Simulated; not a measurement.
# C₄H₆F₂Sn: molecular dynamics (part 1 of 2)

C₄H₆F₂Sn, SMILES C=[CH][Sn]([F])([F])[CH]=C, computed with RKS r2SCAN-d3bj/def2-SVP.

The geometry comes from this level: PBE0-D4/def2-TZVP. Figures and captions count atoms from 1; the log counts them from 0 in places.

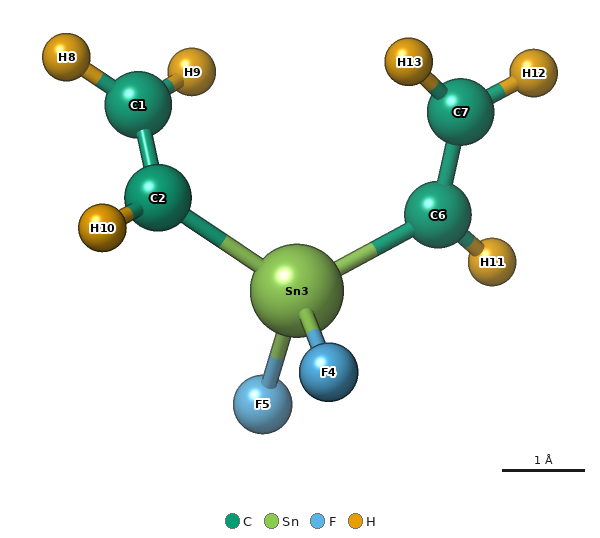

*The starting structure (ball-and-stick view, seen at a tilt; atoms are numbered from 1 in the order of the input). Sticks mark near contacts.*

Bond lengths as drawn: C–C 1.33 Å, C–H 1.09 Å, C–Sn 2.10 Å and F–Sn 1.92 Å.

## Input file
```yaml
crystal:
  periodic: [false, false, false]
  atoms:
    - {symbol: C, position_ang: [1.683195, 0.036100, 1.461528]}
    - {symbol: C, position_ang: [1.128184, 1.114594, 0.922338]}
    - {symbol: Sn, position_ang: [-0.094831, 0.995626, -0.785493]}
    - {symbol: F, position_ang: [-1.294894, 2.488475, -0.710500]}
    - {symbol: F, position_ang: [0.917004, 1.408553, -2.360309]}
    - {symbol: C, position_ang: [-1.154597, -0.775581, -1.193133]}
    - {symbol: C, position_ang: [-1.530849, -1.604206, -0.226850]}
    - {symbol: H, position_ang: [2.314546, 0.103613, 2.343940]}
    - {symbol: H, position_ang: [1.547379, -0.961589, 1.053464]}
    - {symbol: H, position_ang: [1.290116, 2.094576, 1.361419]}
    - {symbol: H, position_ang: [-1.382594, -1.000864, -2.230749]}
    - {symbol: H, position_ang: [-2.078278, -2.517973, -0.444045]}
    - {symbol: H, position_ang: [-1.323979, -1.416123, 0.822990]}
basis:
  gaussian: {orbitals: def2-SVP}
hamiltonian: {xc: {name: r2SCAN}, dispersion: d3bj}
md: {timestep: 1 fs, n_steps: 20, ensemble: nvt_nose_hoover, temperature: 700, initial_velocities: maxwell_boltzmann, seed: 498}
```

Run on 4 threads of AMD EPYC, 31 GiB of memory available, shared host.

Run as:
```bash
dft run in.yaml --threads 4 --pin off --events-out ev --progress --plain --max-ram 11315MiB
```

## The program's output
```
Warning: the engine holds no damping parameters fitted to this dispersion correction and functional, so the run takes those fitted to r2scan beside the three-body term, which d3bj leaves out (hamiltonian.dispersion, under Limitations)
Functional definition: r2SCAN
  name "r2SCAN"
  cite "Furness, Kaplan, Ning, Perdew & Sun, J. Phys. Chem. Lett. 11, 8208 (2020) doi:10.1021/acs.jpclett.0c02405"
  cite "Furness, Kaplan, Ning, Perdew & Sun, J. Phys. Chem. Lett. 11, 9248 (2020) doi:10.1021/acs.jpclett.0c03077"
  parent r2scan
  parameter k0 = 0.174
  parameter k1 = 0.065
  parameter a1 = 4.9479
  exchange = r2scan_x(k0 = k0, k1 = k1, a1 = a1)
  correlation = r2scan_c
1567 factors; their error is unknown
mean field evaluation 1: about -15487.1729 eV, gradient 7.6e1 eV
mean field evaluation 2: about -15470.6022 eV, gradient 1.2e2 eV
mean field evaluation 4: about -15500.3914 eV, gradient 7.5e0 eV
mean field evaluation 8: about -15500.4617 eV, gradient 2.8e-1 eV
mean field evaluation 16: about -15500.4619 eV, gradient 8.1e-5 eV
mean field -15500.46190350 eV, -569.6314683634 hartree, gradient 8.1e-5 eV, S^2 0.000000; 0 other end points of the search recorded, 0 dependent functions left out
the calculation of the forces begins
reference -15500.46191703 eV, -569.6314688603 hartree; 35, 35 occupied and 105, 105 virtual orbitals, 1567 factors
md step     0: t =     0.00 fs  T =   700.0 K  F+E_penalty+E_count = -15500.55251298 eV  E_kin = 0.995302 eV  conserved = -15499.55721098 eV  (28 SCF iters)
these checks for a lower state are left out or cut short: starts, cluster_reference, orbital_swaps, neighbouring_geometries, increment
1567 factors; their error is unknown
mean field -15500.38165907 eV, -569.6285194348 hartree, gradient 1.6e-5 eV, S^2 0.000000; 0 other end points of the search recorded, 0 dependent functions left out
[... from here on the field's lines of each further geometry are left out, up to the last ...]
md step     1: t =     1.00 fs  T =   649.5 K  F+E_penalty+E_count = -15500.47229582 eV  E_kin = 0.923509 eV  conserved = -15499.54878846 eV  (32 SCF iters, 3 dispersion substeps)
md step     2: t =     2.00 fs  T =   512.5 K  F+E_penalty+E_count = -15500.26632409 eV  E_kin = 0.728668 eV  conserved = -15499.53767253 eV  (32 SCF iters, 3 dispersion substeps)
md step     3: t =     3.00 fs  T =   400.6 K  F+E_penalty+E_count = -15500.10132807 eV  E_kin = 0.569570 eV  conserved = -15499.53182057 eV  (33 SCF iters, 3 dispersion substeps)
md step     4: t =     4.00 fs  T =   378.2 K  F+E_penalty+E_count = -15500.07042624 eV  E_kin = 0.537769 eV  conserved = -15499.53280432 eV  (33 SCF iters, 3 dispersion substeps)
md step     5: t =     5.00 fs  T =   433.7 K  F+E_penalty+E_count = -15500.15717767 eV  E_kin = 0.616623 eV  conserved = -15499.54084390 eV  (32 SCF iters, 3 dispersion substeps)
md step     6: t =     6.00 fs  T =   483.3 K  F+E_penalty+E_count = -15500.23840811 eV  E_kin = 0.687176 eV  conserved = -15499.55172998 eV  (32 SCF iters, 3 dispersion substeps)
md step     7: t =     7.00 fs  T =   435.4 K  F+E_penalty+E_count = -15500.16861105 eV  E_kin = 0.619050 eV  conserved = -15499.55030998 eV  (32 SCF iters, 3 dispersion substeps)
md step     8: t =     8.00 fs  T =   333.5 K  F+E_penalty+E_count = -15500.00299289 eV  E_kin = 0.474151 eV  conserved = -15499.52984282 eV  (33 SCF iters, 3 dispersion substeps)
md step     9: t =     9.00 fs  T =   349.1 K  F+E_penalty+E_count = -15500.02606924 eV  E_kin = 0.496352 eV  conserved = -15499.53099219 eV  (33 SCF iters, 3 dispersion substeps)
md step    10: t =    10.00 fs  T =   469.4 K  F+E_penalty+E_count = -15500.21906305 eV  E_kin = 0.667467 eV  conserved = -15499.55325780 eV  (33 SCF iters, 3 dispersion substeps)
md step    11: t =    11.00 fs  T =   505.5 K  F+E_penalty+E_count = -15500.27085787 eV  E_kin = 0.718705 eV  conserved = -15499.55432174 eV  (32 SCF iters, 3 dispersion substeps)
md step    12: t =    12.00 fs  T =   413.8 K  F+E_penalty+E_count = -15500.12845915 eV  E_kin = 0.588364 eV  conserved = -15499.54278115 eV  (33 SCF iters, 3 dispersion substeps)
md step    13: t =    13.00 fs  T =   293.7 K  F+E_penalty+E_count = -15499.94840718 eV  E_kin = 0.417668 eV  conserved = -15499.53386275 eV  (33 SCF iters, 3 dispersion substeps)
md step    14: t =    14.00 fs  T =   239.8 K  F+E_penalty+E_count = -15499.86894691 eV  E_kin = 0.341025 eV  conserved = -15499.53142081 eV  (33 SCF iters, 3 dispersion substeps)
md step    15: t =    15.00 fs  T =   279.3 K  F+E_penalty+E_count = -15499.92917600 eV  E_kin = 0.397117 eV  conserved = -15499.53597221 eV  (33 SCF iters, 3 dispersion substeps)
md step    16: t =    16.00 fs  T =   362.3 K  F+E_penalty+E_count = -15500.05695789 eV  E_kin = 0.515090 eV  conserved = -15499.54634821 eV  (33 SCF iters, 3 dispersion substeps)
md step    17: t =    17.00 fs  T =   388.0 K  F+E_penalty+E_count = -15500.10027358 eV  E_kin = 0.551625 eV  conserved = -15499.55384448 eV  (33 SCF iters, 3 dispersion substeps)
md step    18: t =    18.00 fs  T =   309.1 K  F+E_penalty+E_count = -15499.97576562 eV  E_kin = 0.439479 eV  conserved = -15499.54219338 eV  (32 SCF iters, 3 dispersion substeps)
md step    19: t =    19.00 fs  T =   249.1 K  F+E_penalty+E_count = -15499.87321198 eV  E_kin = 0.354198 eV  conserved = -15499.52553488 eV  (32 SCF iters, 3 dispersion substeps)
the calculation of the forces begins
reference -15499.91762719 eV, -569.6114665777 hartree; 35, 35 occupied and 105, 105 virtual orbitals, 1567 factors
1567 factors; their error is unknown
mean field evaluation 192: about -15499.9176 eV, gradient 6.9e-2 eV
mean field -15499.91761383 eV, -569.6114660868 hartree, gradient 2.4e-5 eV, S^2 0.000000; 1 other end points of the search recorded, 0 dependent functions left out
the calculation of the forces begins
reference -15499.91762719 eV, -569.6114665777 hartree; 35, 35 occupied and 105, 105 virtual orbitals, 1567 factors
md step    20: t =    20.00 fs  T =   333.4 K  F+E_penalty+E_count = -15500.00856820 eV  E_kin = 0.474002 eV  conserved = -15499.54178259 eV  (32 SCF iters, 3 dispersion substeps)
```

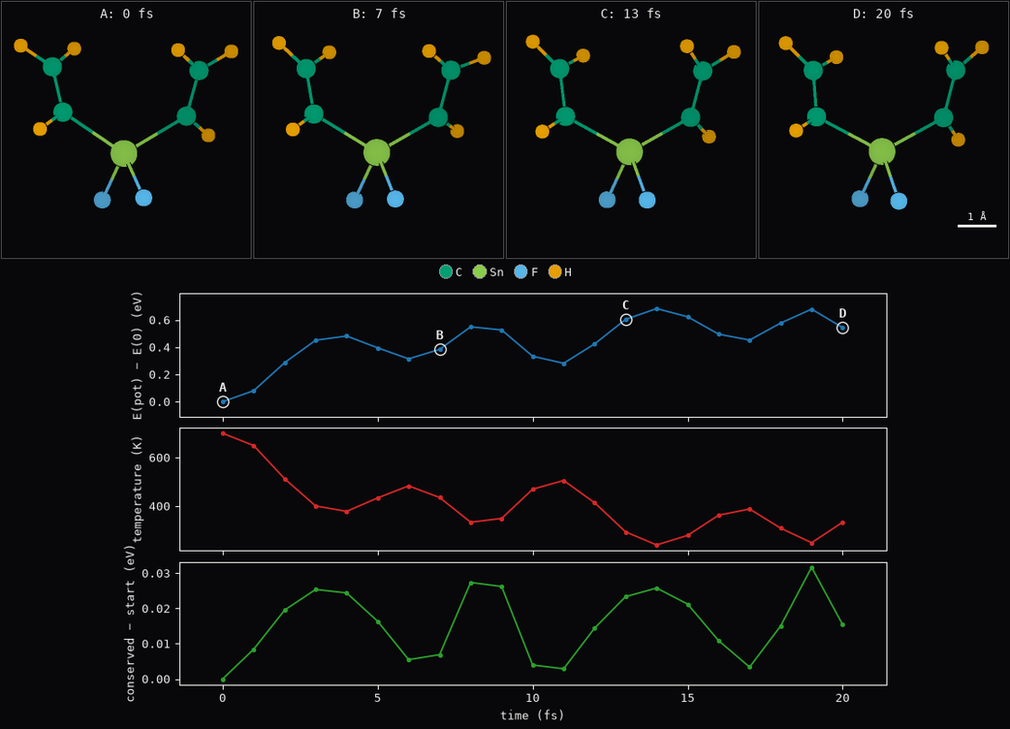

*Frames of the molecular dynamics (ball-and-stick, seen at a tilt) above the curves, on which the letters mark them.*

The trajectory kept here has 21 frames over 20 fs. The temperature starts at 700 K, ranges from 240 to 700 K and averages 349 K over the second half. The potential energy ends 0.544 eV above its first value. The conserved quantity stays within 0.032 eV. After an unweighted best fit of the last frame on the first, the root-mean-square displacement is 0.16 Å, and H12 has moved furthest (0.26 Å).

```
Total energy: -15500.00858155 eV, -569.6148090889 hartree
Atom 0 at     1.608988     0.064017     1.342703 Å, force     0.518758    -0.295600     0.106227 eV/Å
Atom 1 at     1.212706     1.244181     0.861563 Å, force    -0.889835    -1.723260    -0.626858 eV/Å
Atom 2 at    -0.119126     0.976083    -0.738617 Å, force     0.864385     2.558817    -1.447828 eV/Å
Atom 3 at    -1.248372     2.593784    -0.745402 Å, force     0.211454    -0.577253     0.045848 eV/Å
Atom 4 at     0.957022     1.344900    -2.403499 Å, force    -0.790261    -0.390728     1.048099 eV/Å
Atom 5 at    -1.141268    -0.739625    -1.235979 Å, force    -0.086290    -0.484164     4.044173 eV/Å
Atom 6 at    -1.461295    -1.661822    -0.305080 Å, force     0.042174     0.266194    -0.576253 eV/Å
Atom 7 at     2.179001    -0.062900     2.259043 Å, force     0.294289     0.132592     0.395790 eV/Å
Atom 8 at     1.457973    -0.876040     0.797927 Å, force    -0.162365    -0.030796    -0.012623 eV/Å
Atom 9 at     1.301303     2.164417     1.368208 Å, force     0.317099     1.368928     0.741572 eV/Å
Atom 10 at    -1.211309    -0.824018    -2.246696 Å, force    -0.322641    -0.902472    -3.391525 eV/Å
Atom 11 at    -1.796280    -2.667046    -0.509058 Å, force    -0.457549    -0.544234    -0.752352 eV/Å
Atom 12 at    -1.443969    -1.535066     0.771745 Å, force     0.460782     0.621976     0.425730 eV/Å
Dipole moment:    -0.029386    -0.955175     0.755070 e Å
```

## Trajectory as extended XYZ (Å, eV, eV/Å), 21 frames, from step=0 to step=20
```
13
Properties=species:S:1:pos:R:3:forces:R:3 step=0 time_fs=0.0 energy=-15500.55251 temperature=700.0
C     1.6832    0.0361    1.4615    0.1525  -0.2891   0.1523
C     1.1282    1.1146    0.9223   -0.1856   0.2465  -0.2006
Sn   -0.0948    0.9956   -0.7855    0.0359  -0.3626   0.2867
F    -1.2949    2.4885   -0.7105   -0.4033   0.5031   0.0096
F     0.9170    1.4086   -2.3603    0.3384   0.1536  -0.5263
C    -1.1546   -0.7756   -1.1931    0.1371   0.2706  -0.2087
C    -1.5308   -1.6042   -0.2268   -0.1043  -0.2306   0.2579
H     2.3145    0.1036    2.3439    0.2212   0.0154   0.3076
H     1.5474   -0.9616    1.0535   -0.0504  -0.3508  -0.1472
H     1.2901    2.0946    1.3614    0.0481   0.3644   0.1508
H    -1.3826   -1.0009   -2.2307   -0.0741  -0.0702  -0.3841
H    -2.0783   -2.5180   -0.4440   -0.1913  -0.3202  -0.0675
H    -1.3240   -1.4161    0.8230    0.0758   0.0699   0.3696
13
Properties=species:S:1:pos:R:3:forces:R:3 step=1 time_fs=1.0 energy=-15500.47230 temperature=649.5
C     1.6766    0.0430    1.4499    0.7376  -0.8470   0.9786
C     1.1351    1.1142    0.9187   -0.4069   2.1559  -0.0613
Sn   -0.0967    0.9936   -0.7824    0.2187  -0.0589   0.0354
F    -1.2920    2.4936   -0.7125   -0.3601   0.4388   0.0195
F     0.9206    1.4062   -2.3646    0.2136   0.0948  -0.3375
C    -1.1530   -0.7658   -1.1874   -0.2296  -0.3916  -2.0569
C    -1.5256   -1.6070   -0.2297   -0.0882  -0.0939   0.2138
H     2.2938    0.0888    2.3553    0.0734   0.0504   0.0163
H     1.5434   -0.9476    1.0412   -0.0973  -0.5820  -0.2713
H     1.2946    2.1315    1.3745   -0.1376  -0.8216  -0.3595
H    -1.3738   -1.0393   -2.2806    0.2756   0.5006   1.3873
H    -2.0737   -2.5106   -0.4995   -0.0801  -0.2692   0.2478
H    -1.3079   -1.3985    0.8208   -0.1191  -0.1761   0.1879
13
Properties=species:S:1:pos:R:3:forces:R:3 step=2 time_fs=2.0 energy=-15500.26632 temperature=512.5
C     1.6706    0.0492    1.4390    1.2177  -1.5162   1.6668
C     1.1416    1.1156    0.9150   -0.6558   3.5076  -0.0754
Sn   -0.0985    0.9916   -0.7794    0.3975   0.2524  -0.2062
F    -1.2894    2.4990   -0.7144   -0.3142   0.3692   0.0288
F     0.9243    1.4038   -2.3691    0.0927   0.0382  -0.1540
C    -1.1515   -0.7563   -1.1833   -0.4200  -0.9620  -3.0025
C    -1.5204   -1.6098   -0.2324   -0.1076  -0.0116   0.1103
H     2.2737    0.0744    2.3669   -0.0613   0.0854  -0.2798
H     1.5385   -0.9391    1.0263   -0.1110  -0.6104  -0.3046
H     1.2977    2.1606    1.3841   -0.2376  -1.5439  -0.6661
H    -1.3623   -1.0730   -2.3173    0.4189   0.9229   2.3242
H    -2.0700   -2.5058   -0.5525    0.0817  -0.1208   0.5832
H    -1.2930   -1.3827    0.8204   -0.3009  -0.4108  -0.0247
13
Properties=species:S:1:pos:R:3:forces:R:3 step=3 time_fs=3.0 energy=-15500.10133 temperature=400.6
C     1.6656    0.0542    1.4295    1.4677  -2.1704   2.0406
C     1.1476    1.1198    0.9112   -0.8578   4.1609  -0.1791
Sn   -0.1003    0.9896   -0.7763    0.5642   0.5528  -0.4293
F    -1.2868    2.5046   -0.7163   -0.2681   0.2977   0.0370
F     0.9280    1.4015   -2.3737   -0.0217  -0.0149   0.0189
C    -1.1504   -0.7476   -1.1816   -0.5009  -1.4205  -3.2661
C    -1.5153   -1.6127   -0.2350   -0.1276   0.0838  -0.0823
H     2.2530    0.0609    2.3758   -0.1231   0.1175  -0.4797
H     1.5325   -0.9365    1.0085   -0.0905  -0.4289  -0.2390
H     1.2986    2.1749    1.3873   -0.2621  -1.7898  -0.7657
H    -1.3468   -1.0978   -2.3316    0.4302   1.1845   2.6364
H    -2.0654   -2.5022   -0.6000    0.2346   0.0290   0.8934
H    -1.2809   -1.3707    0.8198   -0.4448  -0.6015  -0.1850
13
Properties=species:S:1:pos:R:3:forces:R:3 step=4 time_fs=4.0 energy=-15500.07043 temperature=378.2
C     1.6618    0.0575    1.4216    1.4317  -2.6108   2.0271
C     1.1530    1.1274    0.9073   -0.9556   4.0384  -0.3125
Sn   -0.1020    0.9877   -0.7733    0.7113   0.8281  -0.6295
F    -1.2844    2.5103   -0.7182   -0.2236   0.2261   0.0436
F     0.9317    1.3992   -2.3782   -0.1281  -0.0644   0.1778
C    -1.1497   -0.7401   -1.1825   -0.5030  -1.7473  -3.0121
C    -1.5102   -1.6155   -0.2377   -0.1215   0.2357  -0.3448
H     2.2312    0.0485    2.3801   -0.0887   0.1392  -0.5277
H     1.5257   -0.9381    0.9885   -0.0472  -0.1257  -0.1073
H     1.2969    2.1721    1.3832   -0.2233  -1.5835  -0.6678
H    -1.3272   -1.1113   -2.3208    0.3544   1.2882   2.4688
H    -2.0586   -2.4983   -0.6389    0.3285   0.1009   1.1271
H    -1.2732   -1.3645    0.8175   -0.5350  -0.7250  -0.2426
13
Properties=species:S:1:pos:R:3:forces:R:3 step=5 time_fs=5.0 energy=-15500.15718 temperature=433.7
C     1.6591    0.0587    1.4154    1.1262  -2.6745   1.6524
C     1.1575    1.1381    0.9032   -0.9417   3.0755  -0.4847
Sn   -0.1037    0.9858   -0.7703    0.8329   1.0717  -0.8067
F    -1.2822    2.5162   -0.7201   -0.1811   0.1546   0.0486
F     0.9354    1.3968   -2.3827   -0.2260  -0.1102   0.3216
C    -1.1495   -0.7339   -1.1859   -0.4183  -1.8708  -2.2101
C    -1.5053   -1.6181   -0.2406   -0.0799   0.4527  -0.6351
H     2.2085    0.0374    2.3793    0.0366   0.1441  -0.4104
H     1.5184   -0.9408    0.9673    0.0027   0.1767   0.0405
H     1.2932    2.1542    1.3727   -0.1232  -0.8952  -0.3531
H    -1.3042   -1.1125   -2.2863    0.1998   1.1908   1.7746
H    -2.0487   -2.4934   -0.6670    0.3377   0.0543   1.2445
H    -1.2705   -1.3652    0.8127   -0.5657  -0.7696  -0.1820
```

The run behind this (13 atoms in its input) needed 1.9 min on 4 threads of AMD EPYC 7R43. The machine was shared, so the time is rough. The program was a development build.
